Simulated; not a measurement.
# Band-structure calculation, with input and output: SnCl₂O (part 1 of 2)

The run: band-structure calculation of SnCl₂O (8 atoms in the cell). Method and program: DFT r2SCAN, scalar-relativistic, plane waves, PAW, no spin polarisation.

The structure was made by a generator, so it may or may not be a known phase. Figures and captions count atoms from 1; the log counts them from 0 in places.

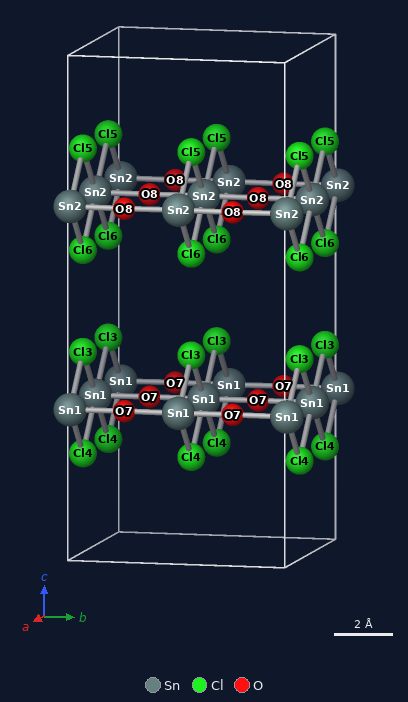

*The input geometry (ball-and-stick view of the 2 × 2 repeat of the cell, with the vacuum cut short, seen slightly off an axis; atoms are numbered from 1 in the order of the input). An atom can appear more than once, as a periodic image.*

Near neighbours in the periodic cell (some may lie outside the picture): Sn has 4 Cl at 2.56 to 2.57 Å and 2 O at 1.93 Å; Cl has 2 Sn at 2.56 to 2.57 Å; O has 2 Sn at 1.93 Å.

## Summary

```csv
quantity,value
outcome,converged
electrons treated,68
free energy,−17552.8246 eV
Fermi energy,−6.435 eV
gap on the k-point mesh,2.17 eV
gap on the band path,2.17 eV
largest force (length of the vector),0.255 eV/Å
hardware,"1 thread of Intel Xeon @ 2.50GHz (Skylake/Cascade Lake), 189 GiB of memory available, shared host"
wall time,18 min
peak memory,2.4 GiB
```

## Remarks

Notes on the run: the structure was made exactly symmetric; the exchange-correlation potential is rough where the density is thin.

## Input file
```yaml
crystal:
  lattice:
    - [3.696101974, 0.0, 0.0]
    - [0.0, 3.8661507233, 0.0]
    - [0.0, 0.0, 44.9419097981]
  atoms:
    - { symbol: Sn, position: [0.0, 0.0211705283, 0.187915652] }
    - { symbol: Sn, position: [0.0, 0.0211705283, 0.3461070477] }
    - { symbol: Cl, position: [0.5, 0.0211707074, 0.2274265297] }
    - { symbol: Cl, position: [0.5, 0.0211717412, 0.1483090635] }
    - { symbol: Cl, position: [0.5, 0.0211717412, 0.3857136362] }
    - { symbol: Cl, position: [0.5, 0.0211707074, 0.30659617] }
    - { symbol: O, position: [0.0, 0.5211722831, 0.1882154121] }
    - { symbol: O, position: [0.0, 0.5211722831, 0.3458072876] }
  periodic: [true, true, false]
basis:
  ecutwfc: 500
kpoints:
  mp_grid: { grid: [8, 8, 1] }
  band_path:
    path:
      - [0.0, 0.0, 0.0]
      - [0.5, 0.0, 0.0]
      - [0.5, 0.5, 0.0]
      - [0.0, 0.5, 0.0]
      - [0.0, 0.0, 0.0]
    npoints: 14
hamiltonian:
  xc: r2scan
scf:
  occupations: { method: gaussian, width: 0.02 }
  n_extra_bands: 20
output:
  forces: true
  stress: true
  eigenvalues: true
  populations: true
  dos: { projected: true, de: 0.02, nscf_kmesh: { grid: [12, 12, 1] } }
  bader: true
  write_density: true
  write_potential: true
  elf: true
  volumetric_format: npy
```

Launched with:
```bash
dft run input.yaml --threads 1 --pin off --max-ram 2560MiB --backend cpu --events-out ev --progress --plain --runs-dir out
```

## Output
```
Warning: the atoms were moved onto the symmetric positions of the space group found under crystal.symmetry.tolerance 1.0e-5 (fractional; no operation is sought that the atoms, as they stand in a round, miss by more than twice it, and no atom is moved by as much as it), and the run uses the moved positions. Before a round's move an operation carried an atom to 7.49e-6 Å from where it should land, the largest such distance. Atom 6 (counting from 0) moved farthest, by 3.74e-6 Å; the longest move in fractions of the cell, of whichever atom, is 0.09 of the tolerance, in 1 round. To run the atoms as typed, lower crystal.symmetry.tolerance until the operations that they miss are no longer found, or set crystal.symmetry.detect: false (a key that needs symmetry detection or time reversal refuses this as the deck is read). The positions used, in the order of the run's atom list: position: [0.0, 0.021171314999999993, 0.187915652]; position: [0.0, 0.021171314999999993, 0.3461070477]; position: [0.5, 0.021171314999999993, 0.2274265297]; position: [0.5, 0.021171314999999993, 0.1483090635]; position: [0.5, 0.021171314999999993, 0.3857136362]; position: [0.5, 0.021171314999999993, 0.30659617]; position: [0.0, 0.521171315, 0.1882154121]; position: [0.0, 0.521171315, 0.3458072876];
scf.n_extra_bands = 20 over 34 filled bands (N_el = 68.0): the run solves 54 bands
Engine: dft, x86_64-unknown-linux-gnu
Pseudopotentials: kind: paw
Pseudopotential: Sn, paw, valence charge 14, recommended cutoff 500 eV (meta_gga), Sn.paw
Pseudopotential: Cl, paw, valence charge 7, recommended cutoff 500 eV (meta_gga), Cl.paw
Pseudopotential: O, paw, valence charge 6, recommended cutoff 500 eV (meta_gga), O.paw
Functional definition: r2SCAN
  parameter k0 = 0.174
  parameter k1 = 0.065
  parameter a1 = 4.9479
  exchange = r2scan_x(k0 = k0, k1 = k1, a1 = a1)
  correlation = r2scan_c
Crystal: 8 atoms, lattice volume = 642.206 Å³
Basis set: ecut = 500 eV, 16273 PW (Γ), exchange–correlation on 108×120×1440 points (64 copies of the dense FFT grid, shifted against one another)
Bands: 54, of which v1, the nominal top of the filled ones, is band 34 counted from 1 (33 counted from 0)
Symmetry: 8 space group operations
Space group: Pmmm (ITA 47), of the structure as read, at distance tolerance 8.6e-5 Å
k-points: 25 of 64
Non-local potential: Sn, projectors of the file, l = 0: 2, l = 1: 2, l = 2: 2, l = 3: 2
Non-local potential: Cl, projectors of the file, l = 0: 2, l = 1: 2, l = 2: 2
Non-local potential: O, projectors of the file, l = 0: 2, l = 1: 2, l = 2: 1
PAW form: soft (Blöchl's): semilocal exchange-correlation on the pseudo side does not see the compensation charge
PAW frozen core: Sn, regenerated for the run's functional (the file was generated under x = pbe(κ = 0.804, μ = 0.2195149727645171), c = pbe(β = 0.06672455060314922))
PAW frozen core: Cl, regenerated for the run's functional (the file was generated under x = pbe(κ = 0.804, μ = 0.2195149727645171), c = pbe(β = 0.06672455060314922))
PAW frozen core: O, regenerated for the run's functional (the file was generated under x = pbe(κ = 0.804, μ = 0.2195149727645171), c = pbe(β = 0.06672455060314922))
PAW one-centre angular grid: Sn, 590 points (default); XC on 249 of its mesh's 2787 points in the sphere
PAW one-centre angular grid: Cl, 302 points (default); XC on 160 Gauss nodes
PAW one-centre angular grid: O, 302 points (default); XC on 160 Gauss nodes
Initial density: superposition of atomic densities (neutral atoms: chi_scale 0, normalization atom), corrected by the library's trained network
Initial wavefunctions: pseudopotential atomic-orbital guess
Functional: x = r2scan, c = r2scan; τ floored in thin density (d = 2e-4 eV/Å³)
SCF iter   1: F=—  HF=-17552.763082 eV  |F-HF|=—  |Δ(HF+E_count)|=         —  Δρ=3.84e-3  dr2=7.54e-2  dr2_τ=1.69e-1  ethr=1.77e-3  ⟨swp⟩=11.1  Hψ=9491  notcnv=0  defer=163
preconditioner: auto → Resta (q_TF=auto, 1.877 Å⁻¹)  ε∞=1.4  [insulator: Δε(μ)=2.285 eV  Ē_g=19.178 eV  σ=0.020 eV  W_gap=1.00  n_scr=74 (ndim 8)  ℏωp=12.1 eV  f_vac=0.712  D(μ)=0.00/eV (n_scr^D=0)  ε∞_Penn≈1.4  vacuum switching on, ρ_ref=2.7e-2 e/Å³]
SCF iter   2: F=—  HF=-17552.825637 eV  |F-HF|=—  |Δ(HF+E_count)|=   6.26e-2  Δρ=2.20e-3  dr2=1.52e-2  dr2_τ=1.88e-3  ethr=1.11e-4  ⟨swp⟩=3.6  Hψ=2701  notcnv=0  defer=348
SCF iter   3: F=—  HF=-17552.825395 eV  |F-HF|=—  |Δ(HF+E_count)|=   2.43e-4  Δρ=1.01e-3  dr2=6.37e-3  dr2_τ=5.79e-4  ethr=2.23e-5  ⟨swp⟩=3.0  Hψ=2058  notcnv=0  defer=349
SCF iter   4: F=—  HF=-17552.824685 eV  |F-HF|=—  |Δ(HF+E_count)|=   7.09e-4  Δρ=2.54e-4  dr2=6.06e-4  dr2_τ=4.10e-5  ethr=9.37e-6  ⟨swp⟩=2.5  Hψ=1791  notcnv=0  defer=349
SCF iter   5: F=—  HF=-17552.824585 eV  |F-HF|=—  |Δ(HF+E_count)|=   1.01e-4  Δρ=7.08e-5  dr2=2.59e-5  dr2_τ=1.60e-6  ethr=8.91e-7  ⟨swp⟩=3.0  Hψ=1785  notcnv=0  defer=349
SCF iter   6: F=—  HF=-17552.824645 eV  |F-HF|=—  |Δ(HF+E_count)|=   6.00e-5  Δρ=3.55e-5  dr2=1.08e-5  dr2_τ=6.63e-7  ethr=3.81e-8  ⟨swp⟩=3.2  Hψ=2402  notcnv=0  defer=349
SCF iter   7: F=—  HF=-17552.824644 eV  |F-HF|=—  |Δ(HF+E_count)|=   1.27e-6  Δρ=1.51e-5  dr2=1.64e-6  dr2_τ=9.75e-8  ethr=1.60e-8  ⟨swp⟩=2.4  Hψ=1429  notcnv=0  defer=349
SCF iter   8: F=-17552.824643 eV  HF=-17552.824643 eV  |F-HF|=4.65e-9  |Δ(HF+E_count)|=   1.11e-7  Δρ=3.15e-6  dr2=5.03e-8  dr2_τ=2.56e-9  ethr=1.47e-10  ⟨swp⟩=33.8  Hψ=17337  notcnv=0
SCF 1 converged in 8 iterations: F = -17552.824643 eV  dr2 = 5.03e-8
  greatest PAW one-centre occupation: 0.994 electrons in one spin orbital (limit 2), on the Sn atom at site 1 (counted from 0), in its partial waves of l = 2
```

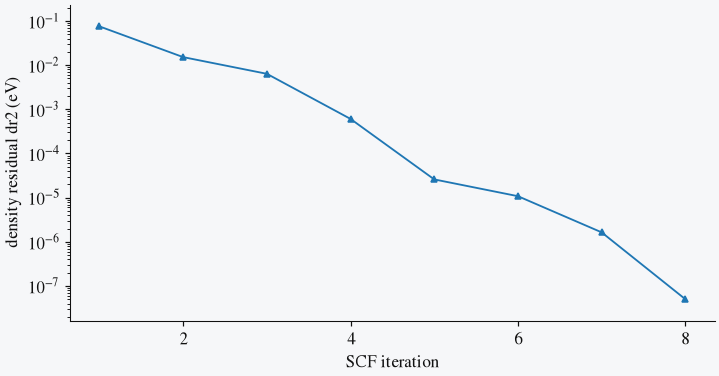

*Convergence of the self-consistent field: density residual dr2 against the SCF iteration.*

The residual falls at every step.

```
NSCF: frozen V_eff on 57 k-points
NSCF: frozen V_eff on 49 k-points
WARN: The output density's exchange-correlation potential varies sharply where the density is thin. Do not read a vacuum level from v_tot or v_xc, or from such a field of the output density. On a cell that repeats whose density bears no net charge and no dipole along the vacuum's axis use v_es (v_loc + v_h of the components); under efield.dipole_correction with no amplitude use v_es + v_field, which holds any external_charges[].barrier, or the levels of the report's work_function block, which leave it out; under a non-zero efield.amplitude the vacuum is tilted and has no level; on a cell that repeats and bears such a dipole with no correction it is tilted too, and efield.dipole_correction with no amplitude gives each side of its ramp a level where efield: is served; in a cell that repeats whose density bears a net charge (total_charge, or a fill off its count) it is curved and has none; of a slab under crystal.periodic whose density bears no net charge use v_es, which has a level on each side, short of where the two are joined; of another it falls or rises all the way out and has none; of a slab beside external_charges read slab_vacuum_level instead, which it has where they leave it neutral. The grid or the basis barely resolves most such structure, and the values can differ between equally converged runs; as a rule a tighter scf.convergence.dr2_threshold does not remove it. Where the density itself ripples (under the LDA too) a higher basis.ecutwfc lessens it. The files hold the spikes' plane waves up to the density's cutoff. Files: v_tot_of_output_density and the like, and their columns of v_z.tsv (output.write_potential); v_xc_of_output_density and the like, and their columns of v_comp_z.tsv (output.write_potential_components). Measured: with its Gaussian average of σ = 0.25 Å subtracted twice, the exchange-correlation potential is over 0.1 eV at 409 of the grid points where the equally averaged density (valence and model cores) is under 1e-3 e/Å³, and 3.00 eV at the most among them, at an averaged density of 9.9e-4 e/Å³. The input density's (outcome.potential() and, of a run that writes arrays, v_tot and v_xc) is over 0.1 eV, so measured, at 3 points of its own thin density, 3.00 eV at the most. See output.write_potential in the manual, Limitations
SCF converged after 8 iterations
Free energy (F): -17552.824643 eV
Harris-Foulkes:  -17552.824643 eV  (|F-HF|=4.65e-9)
Internal energy: -17552.824643 eV  (E = F + TS)
E sigma→0 (E₀):  -17552.824643 eV
Fermi energy:    -6.435447 eV
--- Per-component energies (eV) ---
  E_band       = -1207.850021
  E_kinetic    = 1366.560964
  E_local      = -208154.720926  (includes V_loc(G=0)·N_el)
  E_nonlocal   = 149.229929
  E_hartree    = 103569.622160
  E_xc         = -1302.072284
  E_vxc        = -945.983139  (∫ρ·V_xc dr)
  E_paw        = -11326.969505  (= ΣΔE_a)
  E_vpaw       = -816.885529  (= ΣTr[D̂ρ^β])
  E_aug_tail   = 0.002195  (compensation charges beyond the density's cutoff)
  E_vtau       = 54.729807  (kinetic-family band-sum trace: ∫τ·v_τ [+ j·A + Jᵃ·Aᵃ] dr)
  E_ewald      = 98144.661692
  E_core_change = 0.861131  (= ΣΔE_core)
  E_smearing   = -0.000000  (= −TS)
  E_closure    = 0.000000  (closes the sum)
  Σ components = -17552.824643   (vs F -17552.824643, Δ=0.00e0)
--- Forces (eV/Å), atoms counted from 1 ---
  atom   1  Sn     0.00000000     0.00000000    -0.00348802
  atom   2  Sn     0.00000000     0.00000000     0.00348802
  atom   3  Cl     0.00000000     0.00000000    -0.25514476
  atom   4  Cl     0.00000000     0.00000000     0.23267007
  atom   5  Cl     0.00000000     0.00000000    -0.23267007
  atom   6  Cl     0.00000000     0.00000000     0.25514476
  atom   7  O      0.00000000     0.00000000    -0.02317267
  atom   8  O      0.00000000     0.00000000     0.02317267
  max |Σ_I F_I| component: 5.29e-23 eV/Å
```
